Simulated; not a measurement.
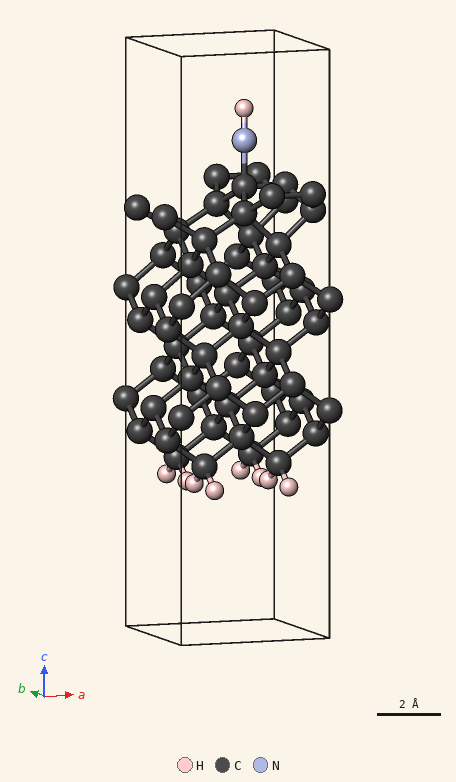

The starting structure (ball-and-stick view of the cell of the calculation, with the vacuum cut short, seen slightly off an axis). An atom can appear more than once, as a periodic image.

**Geometry relaxation, with input and output: C₄₄H₉N (part 1 of 6)**

The run: geometry relaxation of C₄₄H₉N (slab, 54 atoms in the cell). Method and program: DFT PBE+D3(BJ), scalar-relativistic, plane waves, PAW, spin-polarised.

The structure derives from an entry of the Crystallography Open Database. The input holds or restrains some coordinates. Forces given for the steps count only the free coordinates.

## Input file
```yaml
crystal:
  lattice:
    - [5.0301999769, 0.0, 0.0]
    - [0.0, 5.0301999769, 0.0]
    - [0.0, 0.0, 29.3504572859]
  atoms:
    - { symbol: H, position: [0.25, 0.0649556669, 0.289603665] }
    - { symbol: H, position: [0.25, 0.4350443331, 0.289603665] }
    - { symbol: H, position: [0.25, 0.5649556669, 0.289603665] }
    - { symbol: H, position: [0.25, 0.9350443331, 0.289603665] }
    - { symbol: H, position: [0.75, 0.4350443331, 0.289603665] }
    - { symbol: H, position: [0.75, 0.0649556669, 0.289603665] }
    - { symbol: H, position: [0.75, 0.9350443331, 0.289603665] }
    - { symbol: H, position: [0.75, 0.5649556669, 0.289603665] }
    - { symbol: C, position: [0.25, 0.25, 0.3120304365] }
    - { symbol: C, position: [0.25, 0.75, 0.3120304365] }
    - { symbol: C, position: [0.75, 0.25, 0.3120304365] }
    - { symbol: C, position: [0.75, 0.75, 0.3120304365] }
    - { symbol: C, position: [0.5, 0.75, 0.342327141] }
    - { symbol: C, position: [0.5, 0.25, 0.342327141] }
    - { symbol: C, position: [0.0, 0.75, 0.342327141] }
    - { symbol: C, position: [0.0, 0.25, 0.342327141] }
    - { symbol: C, position: [0.5, 0.5, 0.3726238454] }
    - { symbol: C, position: [0.5, 0.0, 0.3726238454] }
    - { symbol: C, position: [0.0, 0.5, 0.3726238454] }
    - { symbol: C, position: [0.0, 0.0, 0.3726238454] }
    - { symbol: C, position: [0.75, 0.0, 0.4029205498] }
    - { symbol: C, position: [0.75, 0.5, 0.4029205498] }
    - { symbol: C, position: [0.25, 0.0, 0.4029205498] }
    - { symbol: C, position: [0.25, 0.5, 0.4029205498] }
    - { symbol: C, position: [0.75, 0.75, 0.4332172542] }
    - { symbol: C, position: [0.75, 0.25, 0.4332172542] }
    - { symbol: C, position: [0.25, 0.75, 0.4332172542] }
    - { symbol: C, position: [0.25, 0.25, 0.4332172542] }
    - { symbol: C, position: [0.0038546135, 0.25, 0.4635577067] }
    - { symbol: C, position: [0.0038546135, 0.75, 0.4635577067] }
    - { symbol: C, position: [0.4961453865, 0.25, 0.4635577067] }
    - { symbol: C, position: [0.4961453865, 0.75, 0.4635577067] }
    - { symbol: C, position: [0.0042318357, 0.0, 0.4938495407] }
    - { symbol: C, position: [0.0042318357, 0.5, 0.4938495407] }
    - { symbol: C, position: [0.4957681643, 0.0, 0.4938495407] }
    - { symbol: C, position: [0.4957681643, 0.5, 0.4938495407] }
    - { symbol: C, position: [0.25, 0.5, 0.5269770314] }
    - { symbol: C, position: [0.25, 0.0, 0.5269770314] }
    - { symbol: C, position: [0.75, 0.5, 0.5216519307] }
    - { symbol: C, position: [0.75, 0.0, 0.5216519307] }
    - { symbol: C, position: [0.25, 0.25, 0.5591384424] }
    - { symbol: C, position: [0.25, 0.75, 0.5591384424] }
    - { symbol: C, position: [0.75, 0.25, 0.5501136797] }
    - { symbol: C, position: [0.75, 0.75, 0.5501136797] }
    - { symbol: C, position: [0.5178449405, 0.75, 0.5864211253] }
    - { symbol: C, position: [0.5178449405, 0.25, 0.5864211253] }
    - { symbol: C, position: [-0.0178449405, 0.75, 0.5864211253] }
    - { symbol: C, position: [-0.0178449405, 0.25, 0.5864211253] }
    - { symbol: C, position: [0.6126315813, 0.5, 0.6097034925] }
    - { symbol: C, position: [0.6126315813, 0.0, 0.6097034925] }
    - { symbol: C, position: [0.8873684187, 0.5, 0.6097034925] }
    - { symbol: C, position: [0.8873684187, 0.0, 0.6097034925] }
    - { symbol: "N", position: [0.6126315813, 0.5, 0.6601286012], spin: 2.0 }
    - { symbol: H, position: [0.6245882513, 0.5379194379, 0.6941996206] }
basis:
  ecutwfc: 420
kpoints:
  mp_grid: { grid: [5, 5, 1] }
hamiltonian:
  xc: pbe
  dispersion: d3bj
scf:
  occupations: { method: gaussian, width: 0.05 }
output:
  forces: true
  eigenvalues: true
  populations: true
  write_density: true
  write_potential: true
  elf: true
  volumetric_format: npy
magnetization:
  spin_polarized: true
relax:
  adjacent_minimum: "off"
  f_tol: 0.03
  max_steps: 70
  constraints:
    - { sites: [0, 1, 2, 3, 4, 5, 6, 7, 8, 9, 10, 11, 12, 13, 14, 15, 16, 17, 18, 19, 20, 21, 22, 23, 24, 25, 26, 27] }
efield:
  axis: 3
  dipole_correction: true
```

Machine: 8 threads of Intel Xeon (Granite Rapids), 32 GiB of memory available, shared host.

Run as:
```bash
dft run input.yaml --threads 8 --pin off --max-ram 22528MiB --backend cpu --events-out ev --progress --plain --runs-dir out
```

## Output
```
Engine: dft, x86_64-unknown-linux-gnu
Pseudopotentials: kind: paw
Pseudopotential: H, paw, valence charge 1, recommended cutoff 420 eV (normal), H.paw
Pseudopotential: C, paw, valence charge 4, recommended cutoff 420 eV (normal), C.paw
Pseudopotential: N, paw, valence charge 5, recommended cutoff 420 eV (normal), N.paw
Functional definition: PBE
  parameter kappa = 0.804
  parameter beta = 0.06672455060314922
  exchange = pbe_x(kappa = kappa, mu = beta*pi^2/3)
  correlation = pbe_c(beta = beta)
Crystal: 54 atoms, lattice volume = 742.652 Å³
Basis set: ecut = 420 eV, 14543 PW (Γ), exchange–correlation on 72×72×400 points (8 copies of the dense FFT grid, shifted against one another)
Bands: 150, of which v1, the nominal top of the filled ones, is band 95 counted from 1 (94 counted from 0)
Symmetry: 1 space group operations
k-points: 13 of 25 (time reversal used)
Non-local potential: H, projectors of the file, l = 0: 2, l = 1: 1
Non-local potential: C, projectors of the file, l = 0: 2, l = 1: 2, l = 2: 1
Non-local potential: N, projectors of the file, l = 0: 2, l = 1: 2, l = 2: 1
PAW form: soft (Blöchl's): semilocal exchange-correlation on the pseudo side does not see the compensation charge
PAW one-centre angular grid: H, 110 points (default); XC on 64 Gauss nodes
PAW one-centre angular grid: C, 110 points (default); XC on 64 Gauss nodes
PAW one-centre angular grid: N, 110 points (default); XC on 64 Gauss nodes
Initial density: superposition of atomic densities (neutral atoms: chi_scale 0, normalization atom)
Starting moments: Σ|m| = 2 μB on 1 of 54 sites
Initial wavefunctions: pseudopotential atomic-orbital guess
Functional: x = pbe(κ = 0.804, μ = 0.2195149727645171), c = pbe(β = 0.06672455060314922)
SCF iter   1: F=—  HF=-11562.510466 eV  |F-HF|=—  |Δ(HF+E_count)|=         —  Δρ=5.06e-2 (↑4.61e-2 ↓5.06e-2)  dr2=5.22e1  dr2_m=1.26e0  M=0.000 μB ∫|m|=0.974 μB  β_m=0.30  ethr=3.10e-3  p=-0.000 e·Å  D=-1.94e-7 V/Å  ΔV_dip=0.00 eV  dr2_dipole=1.48e-2  V_vac-E_F(+/−)=7.90/7.90 eV  ⟨swp⟩=8.1  Hψ=22564  notcnv=0  defer=865
efield: sawtooth ramp at fractional position 0.9419 (placed from the atoms, in the widest stretch of the axis that holds none; the zero of the levels goes with the place), width 0.1000; the density the first Hamiltonian is built on has a dipole p = -0.000 e·Å; the dipole correction subtracts the counter field D = -1.94e-7 V/Å, which shifts the + side's vacuum level by +0.00 eV against the − side's; the planar-averaged density in the ramp window peaks in size at 2.4e-6 e/Å³
preconditioner: auto → Resta (q_TF=auto, 2.174 Å⁻¹)  ε∞=2.2  [insulator: Δε(μ)=0.379 eV  Ē_g=16.980 eV  σ=0.050 eV  W_gap=1.00  n_scr=132 (ndim 8)  ℏωp=18.8 eV  f_vac=0.555  D(μ)=0.00/eV (n_scr^D=0)  ε∞_Penn≈2.2  vacuum switching on, ρ_ref=2.1e-2 e/Å³]
spin=Collinear: Resta preconditioning applied to the charge; magnetization (m = ρ↑ − ρ↓) channel mixes plain (no charge-response kernel on spin).
SCF iter   2: F=—  HF=-11552.687034 eV  |F-HF|=—  |Δ(HF+E_count)|=    9.82e0  Δρ=3.39e-2 (↑3.23e-2 ↓3.39e-2)  dr2=2.33e1  dr2_m=7.00e-1  M=0.000 μB ∫|m|=0.880 μB  β_m=0.30  ethr=3.10e-3  p=-0.059 e·Å  D=-1.43e-2 V/Å  ΔV_dip=0.42 eV  dr2_dipole=5.29e-3  V_vac-E_F(+/−)=6.30/5.88 eV  ⟨swp⟩=3.1  Hψ=6993  notcnv=0  defer=1265  κ⁻¹=1.0e0(r=1)
SCF iter   3: F=—  HF=-11545.583554 eV  |F-HF|=—  |Δ(HF+E_count)|=    7.10e0  Δρ=1.10e-2 (↑1.01e-2 ↓1.10e-2)  dr2=1.42e0  dr2_m=3.99e-1  M=0.000 μB ∫|m|=0.744 μB  β_m=0.30  ethr=3.10e-3  p=-0.146 e·Å  D=-3.55e-2 V/Å  ΔV_dip=1.04 eV  dr2_dipole=5.77e-2  V_vac-E_F(+/−)=3.52/2.47 eV  ⟨swp⟩=4.8  Hψ=8685  notcnv=0  defer=1269  κ⁻¹=5.5e-2(r=2)
SCF iter   4: F=—  HF=-11545.522296 eV  |F-HF|=—  |Δ(HF+E_count)|=   6.13e-2  Δρ=8.14e-3 (↑8.14e-3 ↓6.21e-3)  dr2=3.75e-1  dr2_m=2.27e-1  M=0.000 μB ∫|m|=0.695 μB  β_m=0.30  ethr=7.49e-4  p=-0.255 e·Å  D=-6.20e-2 V/Å  ΔV_dip=1.82 eV  dr2_dipole=1.35e-3  V_vac-E_F(+/−)=3.71/1.89 eV  ⟨swp⟩=4.8  Hψ=6651  notcnv=0  defer=1259  κ⁻¹=9.0e-3(r=3)
SCF iter   5: F=—  HF=-11545.588126 eV  |F-HF|=—  |Δ(HF+E_count)|=   6.58e-2  Δρ=4.67e-3 (↑4.67e-3 ↓4.56e-3)  dr2=3.25e-2  dr2_m=1.31e-1  M=0.000 μB ∫|m|=0.624 μB  β_m=0.30  ethr=1.98e-4  p=-0.311 e·Å  D=-7.59e-2 V/Å  ΔV_dip=2.23 eV  dr2_dipole=2.37e-5  V_vac-E_F(+/−)=4.00/1.77 eV  ⟨swp⟩=4.5  Hψ=6381  notcnv=0  defer=1270  κ⁻¹=1.0e-3(r=4)
SCF iter   6: F=—  HF=-11545.638495 eV  |F-HF|=—  |Δ(HF+E_count)|=   5.04e-2  Δρ=3.56e-3 (↑3.53e-3 ↓3.56e-3)  dr2=1.12e-2  dr2_m=7.95e-2  M=0.000 μB ∫|m|=0.567 μB  β_m=0.30  ethr=1.71e-5  p=-0.313 e·Å  D=-7.63e-2 V/Å  ΔV_dip=2.24 eV  dr2_dipole=4.93e-5  V_vac-E_F(+/−)=3.92/1.68 eV  ⟨swp⟩=2.8  Hψ=5310  notcnv=0  defer=1270  κ⁻¹=1.6e-4(r=5)
SCF iter   7: F=—  HF=-11545.669283 eV  |F-HF|=—  |Δ(HF+E_count)|=   3.08e-2  Δρ=2.71e-3 (↑2.71e-3 ↓2.67e-3)  dr2=1.23e-3  dr2_m=4.88e-2  M=0.000 μB ∫|m|=0.522 μB  β_m=0.30  ethr=5.88e-6  p=-0.319 e·Å  D=-7.78e-2 V/Å  ΔV_dip=2.28 eV  dr2_dipole=3.19e-6  V_vac-E_F(+/−)=3.92/1.64 eV  ⟨swp⟩=3.1  Hψ=6609  notcnv=0  defer=1270
Mixer restart at iter 7: flushing history
spin-set hold released at iteration 7 (site moments contracting): the magnetisation degrees of freedom join the quasi-Newton model from the next iteration; the mixer history was flushed
SCF iter   8: F=—  HF=-11545.682830 eV  |F-HF|=—  |Δ(HF+E_count)|=   1.35e-2  Δρ=2.19e-3 (↑2.10e-3 ↓2.19e-3)  dr2=6.06e-4  dr2_m=3.10e-2  M=0.000 μB ∫|m|=0.481 μB  β_m=0.60  ethr=6.48e-7  p=-0.318 e·Å  D=-7.75e-2 V/Å  ΔV_dip=2.27 eV  dr2_dipole=6.63e-6  V_vac-E_F(+/−)=3.90/1.63 eV  ⟨swp⟩=3.0  Hψ=6845  notcnv=0  defer=1271
density mixer auto → msr1: gapped (density of states about μ 0.13 of a free-electron gas's, 132 screened modes)
SCF iter   9: F=—  HF=-11545.712689 eV  |F-HF|=—  |Δ(HF+E_count)|=   2.99e-2  Δρ=1.47e-3 (↑1.47e-3 ↓1.73e-4)  dr2=3.06e-2  dr2_m=3.13e-3  M=0.000 μB ∫|m|=0.320 μB  β_m=0.49  ethr=3.19e-7  p=-0.331 e·Å  D=-8.06e-2 V/Å  ΔV_dip=2.37 eV  dr2_dipole=1.30e-3  V_vac-E_F(+/−)=3.94/1.57 eV  ⟨swp⟩=4.9  Hψ=8933  notcnv=0  defer=1272
SCF iter  10: F=—  HF=-11545.710851 eV  |F-HF|=—  |Δ(HF+E_count)|=   1.84e-3  Δρ=6.34e-4 (↑5.02e-4 ↓6.34e-4)  dr2=4.49e-4  dr2_m=2.18e-3  M=0.000 μB ∫|m|=0.283 μB  β_m=0.75  ethr=3.19e-7  p=-0.318 e·Å  D=-7.76e-2 V/Å  ΔV_dip=2.28 eV  dr2_dipole=3.52e-5  V_vac-E_F(+/−)=3.87/1.59 eV  ⟨swp⟩=3.8  Hψ=7791  notcnv=0  defer=1274
SCF iter  11: F=—  HF=-11545.716410 eV  |F-HF|=—  |Δ(HF+E_count)|=   5.56e-3  Δρ=4.07e-4 (↑3.51e-4 ↓4.07e-4)  dr2=1.10e-3  dr2_m=8.31e-4  M=0.000 μB ∫|m|=0.184 μB  β_m=0.85  ethr=2.36e-7  p=-0.324 e·Å  D=-7.91e-2 V/Å  ΔV_dip=2.32 eV  dr2_dipole=5.35e-5  V_vac-E_F(+/−)=3.89/1.57 eV  ⟨swp⟩=4.0  Hψ=8396  notcnv=0  defer=1276
SCF iter  12: F=—  HF=-11545.719354 eV  |F-HF|=—  |Δ(HF+E_count)|=   2.94e-3  Δρ=3.18e-4 (↑3.18e-4 ↓2.64e-4)  dr2=2.26e-3  dr2_m=2.32e-4  M=0.000 μB ∫|m|=0.097 μB  β_m=0.69  ethr=2.36e-7  p=-0.318 e·Å  D=-7.76e-2 V/Å  ΔV_dip=2.28 eV  dr2_dipole=4.54e-5  V_vac-E_F(+/−)=3.87/1.60 eV  ⟨swp⟩=3.8  Hψ=7412  notcnv=0  defer=1276
SCF iter  13: F=—  HF=-11545.719894 eV  |F-HF|=—  |Δ(HF+E_count)|=   5.40e-4  Δρ=1.09e-4 (↑1.09e-4 ↓8.02e-5)  dr2=1.49e-4  dr2_m=4.35e-5  M=0.000 μB ∫|m|=0.034 μB  β_m=0.66  ethr=2.36e-7  p=-0.320 e·Å  D=-7.81e-2 V/Å  ΔV_dip=2.29 eV  dr2_dipole=7.67e-6  V_vac-E_F(+/−)=3.88/1.59 eV  ⟨swp⟩=3.0  Hψ=7256  notcnv=0  defer=1276
SCF iter  14: F=—  HF=-11545.719988 eV  |F-HF|=—  |Δ(HF+E_count)|=   9.38e-5  Δρ=4.99e-5 (↑4.99e-5 ↓4.98e-5)  dr2=2.41e-5  dr2_m=1.45e-5  M=0.000 μB ∫|m|=0.015 μB  β_m=0.74  ethr=7.82e-8  p=-0.323 e·Å  D=-7.86e-2 V/Å  ΔV_dip=2.31 eV  dr2_dipole=3.67e-6  V_vac-E_F(+/−)=3.89/1.58 eV  ⟨swp⟩=3.0  Hψ=5209  notcnv=0  defer=1276
iter 15 did not close the SCF: its close was put off for a magnetic moment that had not settled (scf_convergence_deferred on its scf_iter line)
SCF iter  15: F=-11545.720017 eV  HF=-11545.720020 eV  |F-HF|=3.65e-6  |Δ(HF+E_count)|=   3.24e-5  Δρ=1.92e-5 (↑1.83e-5 ↓1.92e-5)  dr2=6.00e-6  dr2_m=1.57e-6  M=0.000 μB ∫|m|=0.005 μB  β_m=0.67  ethr=1.18e-8  p=-0.321 e·Å  D=-7.83e-2 V/Å  ΔV_dip=2.30 eV  dr2_dipole=2.06e-7  V_vac-E_F(+/−)=3.89/1.59 eV  ⟨swp⟩=43.3  Hψ=65658  notcnv=0
iter 16 did not close the SCF: its close was put off for a magnetic moment that had not settled (scf_convergence_deferred on its scf_iter line)
SCF iter  16: F=-11545.720022 eV  HF=-11545.720022 eV  |F-HF|=1.52e-7  |Δ(HF+E_count)|=   2.23e-6  Δρ=3.96e-6 (↑3.66e-6 ↓3.96e-6)  dr2=2.63e-7  dr2_m=6.75e-8  M=0.000 μB ∫|m|=0.001 μB  β_m=0.65  ethr=3.16e-9  p=-0.322 e·Å  D=-7.84e-2 V/Å  ΔV_dip=2.30 eV  dr2_dipole=2.55e-10  V_vac-E_F(+/−)=3.89/1.59 eV  ⟨swp⟩=13.0  Hψ=33939  notcnv=0
SCF iter  17: F=-11545.720022 eV  HF=-11545.720023 eV  |F-HF|=1.88e-8  |Δ(HF+E_count)|=   1.97e-8  Δρ=2.15e-6 (↑2.15e-6 ↓1.72e-6)  dr2=4.13e-8  dr2_m=1.91e-8  M=0.000 μB ∫|m|=0.001 μB  ethr=1.38e-10  p=-0.322 e·Å  D=-7.84e-2 V/Å  ΔV_dip=2.30 eV  dr2_dipole=8.34e-9  V_vac-E_F(+/−)=3.89/1.59 eV  ⟨swp⟩=10.1  Hψ=29982  notcnv=0
WARN: the starting moments were not kept: the SCF closed with an absolute magnetisation of 7.7e-4 μB, where they sum to 2 μB in size (1 site). That is at most 0.1 of that sum. Measured as dr2_m measures the in/out step, that magnetisation stands 1.0e-7 eV from none, at or under the dr2_threshold of 2.3e-5 eV: it is no larger than a step whose dr2_m would equal this threshold. The system may hold no moment; this SCF shows only that its start led to no more than that. To try another start: raise the starting moments (crystal.atoms[].spin, magnetization.per_species, magnetization.initial_magnetization, or on a non-collinear deck that types none of these the spinor_matrix: blocks that start its atoms; where the total moment is fixed, keep their sum and leave initial_magnetization as it is; typed ones take the place of any that the run laid by itself, positive ones on a crystal's lanthanoids without a Hubbard term where scf.initial_density.shell_occupations: [] is typed) or, if the notice of its spin-set hold's release reads "site moments contracting" or "site moments show no strong build", lengthen the hold (scf.mixing.spin_hold: { on: { confirm: 4 } }). Each may lead to a state that holds a moment. A second SCF, from the converged charge density, with the starting moments and any scf.initial_density.shell_occupations laid on it anew, would have followed, and was not run: the deck does not ask for one (magnetization.retry_lost_moments is false, the default). To let it run, set magnetization.retry_lost_moments: true and run the deck again, where that key's refused combinations let it; where memory then withholds it, that run's warning says so.
SCF 1 converged in 17 iterations: F = -11545.720022 eV  dr2 = 4.13e-8
  greatest PAW one-centre occupation: 0.773 electrons in one spin orbital (limit 2), on the N atom at site 52 (counted from 0), in its partial waves of l = 0
relax step   1: F+E_penalty+E_count = -11545.72002248 eV  Δ(F+E_penalty+E_count) = +0.000e0 eV  max|allowed force component| = 4.936e0 eV/Å  Δτ_max = 0.0000 Å  (17 SCF iters, dr2 threshold 2.25e-5 eV, accepted)
Initial density: handed on by an earlier stage of this run
Starting moments: Σ|m| = 2 μB on 1 of 54 sites; this step starts from the density that it was given
Initial wavefunctions: those handed on with the density
iter 1 solved again at ethr=2.22e-4 eV; its pass at ethr=3.10e-3 eV (dr2=4.21e-1 eV) is discarded
```

Cost: the PBE+D3(BJ) relaxation behind this (54 atoms in its input) took 8.4 min on 8 threads of Intel Xeon 6975P-C (Granite Rapids). The machine was shared, and the program was a development build.
